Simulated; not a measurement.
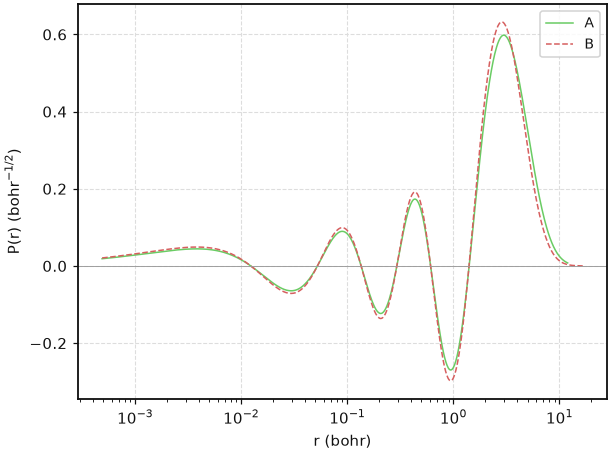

The neutral lawrencium atom was computed in two configurations: [Rn] 5f14 6d1 7s2 (high spin); [Rn] 5f14 7s2 7p1 (high spin). Level of theory: scalar-relativistic Kohn-Sham, r2SCAN, spin-polarised, spherical densities, finite nucleus. Computed with the in-house radial solver.

The plot shows P(r) = r R(r) of the 7s down orbital in both runs (large components where relativistic).

**Assign A and B.**

A is [Rn] 5f14 6d1 7s2 (high spin) (⟨r⟩ = 3.56 bohr, eigenvalue −4.98 eV); B is [Rn] 5f14 7s2 7p1 (high spin) (⟨r⟩ = 3.32 bohr, eigenvalue −6.40 eV). The orbital is smaller where the other electrons screen the nucleus less.

Timing: of two timed runs behind this, the shorter needed 0.44 s of wall time and the longer 0.46 s, on one thread (processor not recorded).
